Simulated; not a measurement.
W3N4: geometry relaxation

The run: geometry relaxation of W3N4 (Pm-3m, 14 atoms in the cell). Method and program: DFT PBEsol, scalar-relativistic, plane waves, PAW, no spin polarisation.

The structure derives from an entry of the Crystallography Open Database. It belongs to a series of runs on one base structure; here: 0 of 6 W sites taken by Mo, cell and atoms relaxed. Figures and captions count atoms from 1; the log counts them from 0 in places.

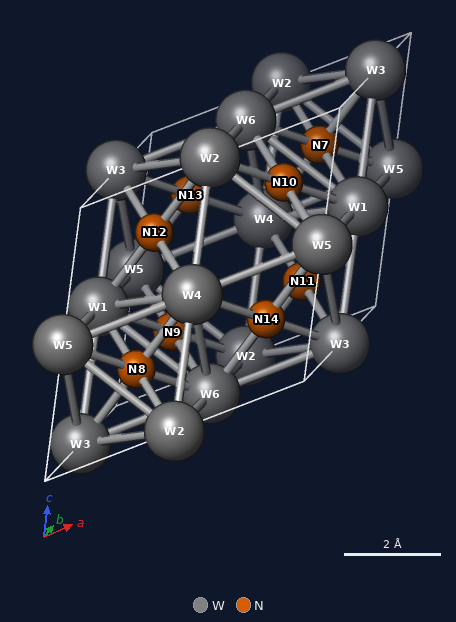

Fig. 1: The starting structure (ball-and-stick view of the cell of the calculation, seen slightly off an axis; atoms are numbered from 1 in the order of the input). An atom can appear more than once, as a periodic image. Near neighbours in the periodic cell (some may lie outside the picture): W has 6 N at 2.09 Å and 8 W at 2.96 Å; N has 6 W at 2.09 Å; N has 4 W at 2.09 Å.

Input file:
```yaml
crystal:
  lattice:
    - [-4.179868769, 4.179868769, 0.0]
    - [0.0, 4.179868769, -4.179868769]
    - [-4.179868769, 0.0, -4.179868769]
  atoms:
    - { symbol: W, position: [0.0, 0.5, 0.5] }
    - { symbol: W, position: [0.5, 0.0, 0.0] }
    - { symbol: W, position: [0.0, 0.5, 1.0] }
    - { symbol: W, position: [0.5, 0.0, 0.5] }
    - { symbol: W, position: [0.0, 0.0, 0.5] }
    - { symbol: W, position: [0.5, 0.5, 0.0] }
    - { symbol: "N", position: [0.75, 0.75, 0.75] }
    - { symbol: "N", position: [0.25, 0.25, 0.25] }
    - { symbol: "N", position: [0.25, 0.75, 0.25] }
    - { symbol: "N", position: [0.75, 0.25, 0.75] }
    - { symbol: "N", position: [0.75, 0.75, 0.25] }
    - { symbol: "N", position: [0.25, 0.25, 0.75] }
    - { symbol: "N", position: [0.25, 0.75, 0.75] }
    - { symbol: "N", position: [0.75, 0.25, 0.25] }
basis:
  ecutwfc: 420
kpoints:
  mp_grid: { grid: [8, 8, 8] }
hamiltonian:
  xc: pbesol
scf:
  occupations: { method: gaussian, width: 0.1 }
output:
  forces: true
  stress: true
  eigenvalues: true
relax:
  adjacent_minimum: "off"
  f_tol: 0.015
  max_steps: 60
  cell: { stress_tol: 0.15 }
```

Hardware: 2 threads of Arm Neoverse V1, 24 GiB of memory available, shared host.

Command:
```bash
dft run input.yaml --threads 2 --pin off --max-ram 5120MiB --backend cpu --events-out ev --progress --plain --runs-dir out
```

The program's output:
```
Engine: dft, aarch64-unknown-linux-gnu
Pseudopotentials: kind: paw
Pseudopotential: W, paw, valence charge 14, recommended cutoff 420 eV (normal), W.paw
Pseudopotential: N, paw, valence charge 5, recommended cutoff 420 eV (normal), N.paw
Functional definition: PBEsol
  exchange = pbesol_x
  correlation = pbesol_c
Crystal: 14 atoms, lattice volume = 146.056 Å³
Basis set: ecut = 420 eV, 2837 PW (Γ), exchange–correlation on 80×80×80 points (8 copies of the dense FFT grid, shifted against one another)
Bands: 76, of which v1, the nominal top of the filled ones, is band 62 counted from 1 (61 counted from 0)
Symmetry: 96 space group operations
Space group: Pm-3m (ITA 221), of the structure as read, at distance tolerance 5.3e-5 Å
k-points: 29 of 512
Non-local potential: W, projectors of the file, l = 0: 3, l = 1: 2, l = 2: 2, l = 3: 1
Non-local potential: N, projectors of the file, l = 0: 2, l = 1: 2, l = 2: 1
PAW form: soft (Blöchl's): semilocal exchange-correlation on the pseudo side does not see the compensation charge
PAW frozen core: W, regenerated for the run's functional, and the local potential with it (the file was generated under x = pbe(κ = 0.804, μ = 0.2195149727645171), c = pbe(β = 0.06672455060314922))
PAW frozen core: N, regenerated for the run's functional, and the local potential with it (the file was generated under x = pbe(κ = 0.804, μ = 0.2195149727645171), c = pbe(β = 0.06672455060314922))
PAW one-centre angular grid: W, 590 points (default); XC on 64 Gauss nodes
PAW one-centre angular grid: N, 110 points (default); XC on 64 Gauss nodes
Initial density: superposition of atomic densities (neutral atoms: chi_scale 0, normalization atom), corrected by the library's trained network
Initial wavefunctions: pseudopotential atomic-orbital guess
Functional: x = pbesol(κ = 0.804, μ = 0.12345679012345678), c = pbesol(β = 0.046)
SCF iter   1: F=—  HF=-64570.493916 eV  |F-HF|=—  |Δ(HF+E_count)|=         —  Δρ=1.80e-2  dr2=4.65e-1  ethr=1.77e-3  ⟨swp⟩=6.9  Hψ=8909  notcnv=0
preconditioner: auto → LDOS  [metal: Δε(μ)=0.011 eV  Ē_g=9.216 eV  σ=0.100 eV  W_gap=0.06  n_scr=58 (ndim 8)  ℏωp=26.8 eV  f_vac=0.017  D(μ)=9.80/eV (n_scr^D=112)  β→1.0]
SCF iter   2: F=—  HF=-64570.424167 eV  |F-HF|=—  |Δ(HF+E_count)|=   6.97e-2  Δρ=1.07e-2  dr2=1.31e-1  ethr=3.75e-4  ⟨swp⟩=2.0  Hψ=3801  notcnv=0  defer=151
SCF iter   3: F=—  HF=-64570.395431 eV  |F-HF|=—  |Δ(HF+E_count)|=   2.87e-2  Δρ=1.80e-3  dr2=6.16e-3  ethr=1.06e-4  ⟨swp⟩=2.0  Hψ=3256  notcnv=0  defer=151
SCF iter   4: F=—  HF=-64570.393985 eV  |F-HF|=—  |Δ(HF+E_count)|=   1.45e-3  Δρ=3.53e-4  dr2=2.02e-4  ethr=4.97e-6  ⟨swp⟩=2.0  Hψ=3118  notcnv=0  defer=151
SCF iter   5: F=—  HF=-64570.393947 eV  |F-HF|=—  |Δ(HF+E_count)|=   3.82e-5  Δρ=2.67e-5  dr2=6.39e-7  ethr=1.63e-7  ⟨swp⟩=2.0  Hψ=3148  notcnv=0  defer=151
SCF iter   6: F=—  HF=-64570.393942 eV  |F-HF|=—  |Δ(HF+E_count)|=   5.01e-6  Δρ=4.34e-6  dr2=7.74e-9  ethr=8.06e-11  ⟨swp⟩=12.3  Hψ=11714  notcnv=0
SCF iter   7: F=-64570.393942 eV  HF=-64570.393942 eV  |F-HF|=1.16e-10  |Δ(HF+E_count)|=   4.48e-9  Δρ=4.80e-7  dr2=2.37e-10  ethr=6.24e-12  ⟨swp⟩=2.0  Hψ=6676  notcnv=0
SCF 1 converged in 7 iterations: F = -64570.393942 eV  dr2 = 2.37e-10
  greatest PAW one-centre occupation: 1.000 electrons in one spin orbital (limit 2), on the W atom at site 1 (counted from 0), in its partial waves of l = 0
relax step   1: F+E_penalty+E_count = -64570.39394168 eV  Δ(F+E_penalty+E_count) = +0.000e0 eV  max|allowed force component| = 2.983e-27 eV/Å  Δτ_max = 0.0000 Å  P = -0.129 GPa  Ω = 146.056 Å³  (7 SCF iters, dr2 threshold 1.00e-7 eV, accepted)
Initial density: handed on by an earlier stage of this run
Initial wavefunctions: pseudopotential atomic-orbital guess (no wavefunctions were taken with the density)
iter 1 solved again at ethr=8.23e-8 eV; its pass at ethr=3.10e-3 eV (dr2=1.02e-4 eV) is discarded
SCF iter   1: F=—  HF=-64570.393935 eV  |F-HF|=—  |Δ(HF+E_count)|=         —  Δρ=8.38e-7  dr2=7.40e-10  ethr=8.23e-8  ⟨swp⟩=4.2  Hψ=15478  notcnv=0
eigensolver tolerance schedule: the retry pair's looser diagonalisation over-reported the residual by 137905.50 of it (diagonalisation noise at an unbounded share of the residual, at the tolerance the schedule requests for it); recorded, not acted on — ethr = c·dr2/N_el stays at c = 1.0e-1
preconditioner: auto → LDOS  [metal: Δε(μ)=0.012 eV  Ē_g=9.295 eV  σ=0.100 eV  W_gap=0.07  n_scr=58 (ndim 8)  ℏωp=26.8 eV  f_vac=0.017  D(μ)=9.71/eV (n_scr^D=112)  β→1.0]
SCF iter   2: F=—  HF=-64570.393942 eV  |F-HF|=—  |Δ(HF+E_count)|=   6.77e-6  Δρ=1.07e-6  dr2=1.40e-9  ethr=1.00e-12  ⟨swp⟩=12.0  Hψ=13384  notcnv=0
SCF iter   3: F=-64570.393942 eV  HF=-64570.393942 eV  |F-HF|=1.46e-10  |Δ(HF+E_count)|=  2.69e-10  Δρ=4.19e-7  dr2=2.06e-10  ethr=1.00e-12  ⟨swp⟩=2.7  Hψ=7335  notcnv=0
SCF 2 converged in 3 iterations: F = -64570.393942 eV  dr2 = 2.06e-10
  greatest PAW one-centre occupation: 1.000 electrons in one spin orbital (limit 2), on the W atom at site 5 (counted from 0), in its partial waves of l = 0
relax step   2: F+E_penalty+E_count = -64570.39394168 eV  Δ(F+E_penalty+E_count) = +0.000e0 eV  max|allowed force component| = 6.751e-28 eV/Å  Δτ_max = 0.0000 Å  P = -0.129 GPa  Ω = 146.056 Å³  stress off target by 1.29e-1 GPa  SCF on the basis re-selected at this cell (its energy is not comparable with the rows above)  (3 SCF iters)
```

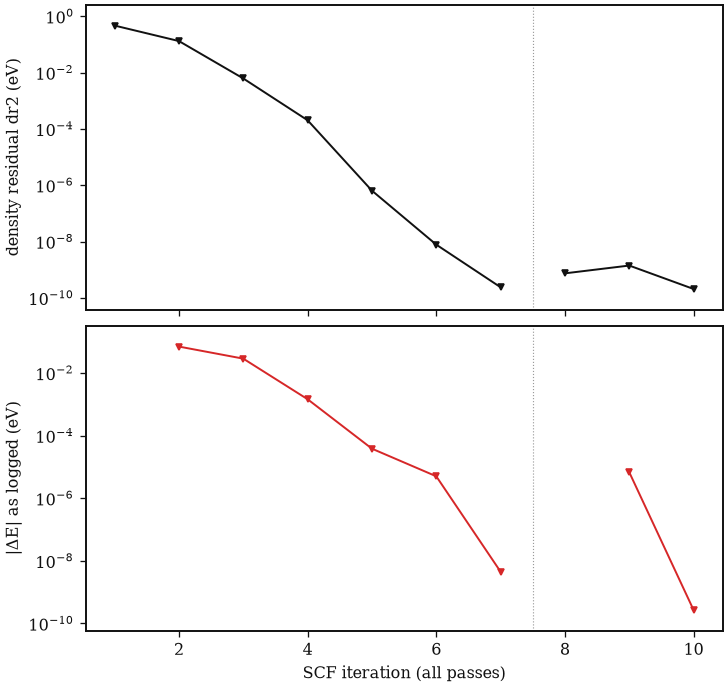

Fig. 2: Convergence of the self-consistent field: density residual dr2 and size of the energy change against the SCF iteration. The dotted lines part the SCF passes of the relaxation: geometry steps, rejected trials and re-solves on a re-selected basis. The passes take 7 and 3 iterations.

```
basis re-selected at this cell: Δ(F+E_penalty+E_count) = +0.000e0 eV, ΔP = +0.000 GPa vs the last step (what re-selecting the basis moved, of the pressure what is left beyond the Pulay correction that the steps carried, after the strain that the cell walked since its last selection, with what the two solves' SCF thresholds leave and, on support functions, any second-order correction that the steps lacked; it is no measure of the basis error at this ecutwfc). This SCF's stress stands 1.29e-1 GPa from its target on what of the cell is left free (relax.cell.stress_tol is 1.50e-1 GPa) and its largest allowed force component is 6.75e-28 eV/Å (relax.f_tol is 1.50e-2 eV/Å): within both
SCF converged after 3 iterations
Free energy (F): -64570.393942 eV
Harris-Foulkes:  -64570.393942 eV  (|F-HF|=1.46e-10)
Internal energy: -64570.345416 eV  (E = F + TS)
E sigma→0 (E₀):  -64570.369679 eV
Entropy (-TS):   -0.048525 eV (-3.466 meV/atom)
Fermi energy:    19.297213 eV
--- Per-component energies (eV) ---
  E_band       = -545.393526
  E_kinetic    = 3763.857695
  E_local      = -5842.327664  (includes V_loc(G=0)·N_el)
  E_nonlocal   = 379.668159
  E_hartree    = 2056.250103
  E_xc         = -2070.380790
  E_vxc        = -2043.694237  (∫ρ·V_xc dr)
  E_paw        = -51595.370481  (= ΣΔE_a)
  E_vpaw       = -915.398110  (= ΣTr[D̂ρ^β])
  E_aug_tail   = 0.000757  (compensation charges beyond the density's cutoff)
  E_ewald      = -11263.598738
  E_core_change = 1.555544  (= ΣΔE_core)
  E_smearing   = -0.048525  (= −TS)
  E_closure    = 0.000000  (closes the sum)
  Σ components = -64570.393942   (vs F -64570.393942, Δ=0.00e0)
--- Forces (eV/Å), atoms counted from 1 ---
  atom   1  W     -0.00000000    -0.00000000     0.00000000
  atom   2  W     -0.00000000     0.00000000    -0.00000000
  atom   3  W     -0.00000000     0.00000000     0.00000000
  atom   4  W     -0.00000000     0.00000000     0.00000000
  atom   5  W     -0.00000000    -0.00000000     0.00000000
  atom   6  W     -0.00000000    -0.00000000     0.00000000
  atom   7  N      0.00000000     0.00000000     0.00000000
  atom   8  N      0.00000000     0.00000000     0.00000000
  atom   9  N      0.00000000    -0.00000000    -0.00000000
  atom  10  N      0.00000000     0.00000000    -0.00000000
  atom  11  N      0.00000000     0.00000000     0.00000000
  atom  12  N      0.00000000     0.00000000     0.00000000
  atom  13  N     -0.00000000    -0.00000000    -0.00000000
  atom  14  N     -0.00000000     0.00000000    -0.00000000
  max |Σ_I F_I| component: 1.86e-27 eV/Å
--- Stress (GPa, compression-positive) ---
       -0.129289       0.000000       0.000000
        0.000000      -0.129289      -0.000000
       -0.000000       0.000000      -0.129289
  P = ⅓ Tr σ = -0.1293 GPa (-1.293 kbar)
--- Band table (eV; the first three rows and the last of 29) ---
  k-point 0: bands = ["-56.3931", "-56.3437", "-56.3437", "-56.3437", "-56.3193", "-56.3193", "-21.4904", "-21.0731", "-21.0731", "-21.0731", "-20.9002", "-20.9002", "-20.9002", "-20.5661", "-20.5661", "-20.5475", "-20.5475", "-20.5475", "-20.4258", "-20.4258", "-20.4258", "-20.3132", "-20.3132", "-20.3132", "-0.3139", "1.9855", "2.6346", "3.0694", "3.0694", "4.7030", "4.7030", "4.7030", "8.3452", "8.3452", "8.3452", "10.5908", "11.4159", "11.4159", "11.4159", "11.5645", "11.5645", "11.5645", "12.7209", "12.7209", "12.7209", "13.6861", "13.6861", "13.6861", "15.0404", "15.0404", "15.0404", "15.8671", "15.8671", "15.8671", "16.4454", "16.4454", "17.1930", "17.1930", "17.1930", "18.4188", "18.4188", "18.4188", "18.9549", "18.9549", "20.4025", "20.4025", "20.4025", "20.6832", "20.9549", "20.9549", "20.9549", "21.9197", "21.9197", "22.0201", "22.0201", "22.0201"]
  k-point 1: bands = ["-56.3913", "-56.3456", "-56.3428", "-56.3428", "-56.3202", "-56.3202", "-21.4679", "-21.0822", "-21.0534", "-21.0534", "-20.8906", "-20.8882", "-20.8882", "-20.5781", "-20.5781", "-20.5561", "-20.5561", "-20.5388", "-20.4527", "-20.4281", "-20.4281", "-20.3247", "-20.3247", "-20.3223", "-0.2200", "2.0615", "2.4881", "3.1185", "3.1185", "4.5346", "4.6170", "4.6170", "8.4948", "8.4948", "8.5767", "10.7165", "11.5103", "11.5103", "11.5272", "11.6711", "11.6730", "11.6730", "12.5304", "12.5304", "12.6080", "13.4187", "13.6103", "13.6103", "14.9131", "14.9131", "15.2920", "15.5385", "15.8137", "15.8137", "16.3775", "16.3775", "16.5675", "16.9016", "16.9016", "18.6185", "18.6185", "18.8572", "19.4863", "19.4863", "20.0856", "20.0856", "20.4504", "20.4668", "20.9296", "20.9296", "21.0567", "21.7947", "21.7947", "21.9665", "21.9720", "21.9720"]
  k-point 2: bands = ["-56.3859", "-56.3510", "-56.3402", "-56.3402", "-56.3229", "-56.3229", "-21.4059", "-21.1104", "-20.9978", "-20.9978", "-20.8607", "-20.8555", "-20.8555", "-20.6149", "-20.6149", "-20.5844", "-20.5844", "-20.5263", "-20.5139", "-20.4298", "-20.4298", "-20.3528", "-20.3528", "-20.3482", "0.0516", "2.0967", "2.2842", "3.2616", "3.2616", "4.1210", "4.3904", "4.3904", "8.9186", "8.9186", "9.1646", "11.0565", "11.7695", "11.7695", "11.8552", "11.9855", "11.9855", "11.9932", "11.9932", "11.9937", "12.2355", "12.9145", "13.3839", "13.3839", "14.4712", "14.4712", "14.7831", "15.4786", "15.8464", "15.8996", "15.8996", "16.2132", "16.2132", "16.5190", "16.5190", "19.0736", "19.0736", "19.2515", "19.2515", "19.4583", "19.4612", "20.5903", "20.6202", "20.6202", "20.9914", "20.9914", "21.4615", "21.4615", "21.5684", "21.5871", "21.8251", "21.8251"]
  k-point 28: bands = ["-56.3613", "-56.3613", "-56.3439", "-56.3439", "-56.3264", "-56.3264", "-21.1248", "-21.1248", "-20.9322", "-20.9322", "-20.8182", "-20.8182", "-20.7341", "-20.7341", "-20.6150", "-20.6150", "-20.5958", "-20.5958", "-20.5250", "-20.5250", "-20.5043", "-20.5043", "-20.3963", "-20.3963", "1.0897", "1.0897", "3.1179", "3.1179", "3.3990", "3.3990", "4.2419", "4.2419", "9.6051", "9.6051", "10.3082", "10.3082", "11.4875", "11.4875", "11.7979", "11.7979", "12.0565", "12.0565", "12.2201", "12.2201", "12.9877", "12.9877", "13.3364", "13.3364", "13.8153", "13.8153", "13.8542", "13.8542", "14.4818", "14.4818", "16.9405", "16.9405", "17.2036", "17.2036", "18.7956", "18.7956", "19.2529", "19.2529", "19.6020", "19.6020", "19.6101", "19.6101", "19.7601", "19.7601", "20.8663", "20.8663", "21.2114", "21.2114", "21.4380", "21.4380", "21.5103", "21.5103"]
--- Relaxed structure (1 steps of the walk, 1 accepted, 1 SCFs on fresh bases) ---
  F+E_penalty+E_count = -64570.39394168 eV   max|allowed force component| = 6.751e-28 eV/Å   (the final SCF, on the basis selected at the relaxed cell)
  cell:  # Å, volume = 146.0555 Å³
    - [-4.179868769, 4.179868769, 0.0]
    - [0.0, 4.179868769, -4.179868769]
    - [-4.179868769, 0.0, -4.179868769]
  atoms:
    - { symbol: W, position: [0.0, 0.5, 0.5] }
    - { symbol: W, position: [0.5, 0.0, 0.0] }
    - { symbol: W, position: [0.0, 0.5, 1.0] }
    - { symbol: W, position: [0.5, 0.0, 0.5] }
    - { symbol: W, position: [0.0, 0.0, 0.5] }
    - { symbol: W, position: [0.5, 0.5, 0.0] }
    - { symbol: N, position: [0.75, 0.75, 0.75] }
    - { symbol: N, position: [0.25, 0.25, 0.25] }
    - { symbol: N, position: [0.25, 0.75, 0.25] }
    - { symbol: N, position: [0.75, 0.25, 0.75] }
    - { symbol: N, position: [0.75, 0.75, 0.25] }
    - { symbol: N, position: [0.25, 0.25, 0.75] }
    - { symbol: N, position: [0.25, 0.75, 0.75] }
    - { symbol: N, position: [0.75, 0.25, 0.25] }
```

Trajectory as extended XYZ (Å, eV, eV/Å), 2 frames, from step=1 to step=2:
```
14
Lattice="-4.1799 4.1799 0.0000 0.0000 4.1799 -4.1799 -4.1799 0.0000 -4.1799" Properties=species:S:1:pos:R:3:forces:R:3 step=1 energy=-64570.39394 pressure_GPa=-0.13
W    -2.0899    2.0899   -4.1799    0.0000   0.0000   0.0000
W    -2.0899    2.0899    0.0000    0.0000   0.0000   0.0000
W    -4.1799    2.0899   -6.2698    0.0000   0.0000   0.0000
W    -4.1799    2.0899   -2.0899    0.0000   0.0000   0.0000
W    -2.0899    0.0000   -2.0899    0.0000   0.0000   0.0000
W    -2.0899    4.1799   -2.0899    0.0000   0.0000   0.0000
N    -6.2698    6.2698   -6.2698    0.0000   0.0000   0.0000
N    -2.0899    2.0899   -2.0899    0.0000   0.0000   0.0000
N    -2.0899    4.1799   -4.1799    0.0000   0.0000   0.0000
N    -6.2698    4.1799   -4.1799    0.0000   0.0000   0.0000
N    -4.1799    6.2698   -4.1799    0.0000   0.0000   0.0000
N    -4.1799    2.0899   -4.1799    0.0000   0.0000   0.0000
N    -4.1799    4.1799   -6.2698    0.0000   0.0000   0.0000
N    -4.1799    4.1799   -2.0899    0.0000   0.0000   0.0000
14
Lattice="-4.1799 4.1799 0.0000 0.0000 4.1799 -4.1799 -4.1799 0.0000 -4.1799" Properties=species:S:1:pos:R:3:forces:R:3 step=2 energy=-64570.39394 pressure_GPa=-0.13
W    -2.0899    2.0899   -4.1799    0.0000   0.0000   0.0000
W    -2.0899    2.0899    0.0000    0.0000   0.0000   0.0000
W    -4.1799    2.0899   -6.2698    0.0000   0.0000   0.0000
W    -4.1799    2.0899   -2.0899    0.0000   0.0000   0.0000
W    -2.0899    0.0000   -2.0899    0.0000   0.0000   0.0000
W    -2.0899    4.1799   -2.0899    0.0000   0.0000   0.0000
N    -6.2698    6.2698   -6.2698    0.0000   0.0000   0.0000
N    -2.0899    2.0899   -2.0899    0.0000   0.0000   0.0000
N    -2.0899    4.1799   -4.1799    0.0000   0.0000   0.0000
N    -6.2698    4.1799   -4.1799    0.0000   0.0000   0.0000
N    -4.1799    6.2698   -4.1799    0.0000   0.0000   0.0000
N    -4.1799    2.0899   -4.1799    0.0000   0.0000   0.0000
N    -4.1799    4.1799   -6.2698    0.0000   0.0000   0.0000
N    -4.1799    4.1799   -2.0899    0.0000   0.0000   0.0000
```

Summary:

| quantity | value |
| --- | --- |
| outcome | converged |
| space group (tolerance 0.01 Å) | Pm-3m (221) |
| electrons treated | 124 |
| free energy | −64570.3939 eV |
| Fermi energy | 19.297 eV |
| gap on the k-point mesh | none (metallic) |
| pressure | −0.13 GPa |
| final volume | 146.06 Å³ |
| largest force (length of the vector) at the end | under 0.001 eV/Å |
| final cell | a = 5.911 Å, b = 5.911 Å, c = 5.911 Å, α = 60.00°, β = 60.00°, γ = 60.00° |
| wall time | 33 s (CPU time 65 s) |
| peak memory | 0.59 GiB |

Notes:

Spin–orbit coupling is left out, which matters for W.
